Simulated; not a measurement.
# Energy along a hop: V_S in Li₉S₃N

An S vacancy in Li₉S₃N (Pm3̄m), in a supercell of 52 atoms. A path for an S atom between two relaxed sites was found by the nudged elastic band method with five images, the highest of which climbs to the saddle (PBEsol). Points are images; the line only guides the eye.

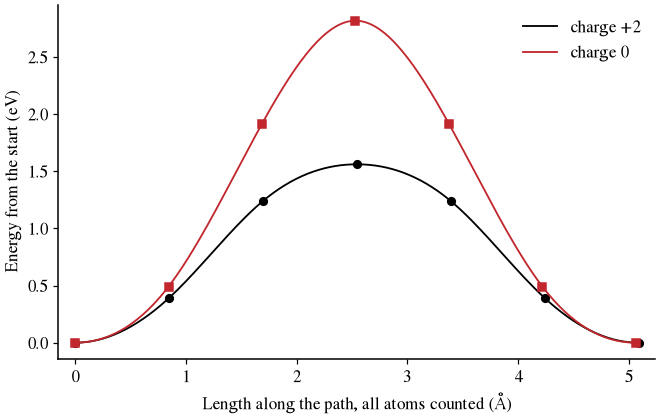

The hop is easiest in charge state +2 and hardest in 0. The barrier in charge state +2 is 1.56 eV, the same both ways to within 0.01 eV. At the highest image the moving S atom is 2.15 Å from its nearest neighbour, a Li atom, against 2.40 Å at the start. The barrier in charge state 0 is 2.82 eV, the same both ways to within 0.01 eV. With an assumed attempt frequency of 10¹³ per second, that means about 0.78 hops per second at 600 K in charge state +2. No image-charge correction is applied; it largely cancels along a path at fixed charge. The host's structure is taken as given; whether Li₉S₃N has it at room conditions isn't tested.

Unless a measurement is named, the values are calculated.

Measured cost of the runs behind these results (nudged elastic band, PBEsol, Li36S11N4, 51 atoms, k-mesh 1×1×1, cutoff 420 eV), all on 4 threads of Arm Neoverse V1, shared host:

| charge | wall time |
| --- | --- |
| +2 | 6.1 min |
| 0 | 6.1 min |
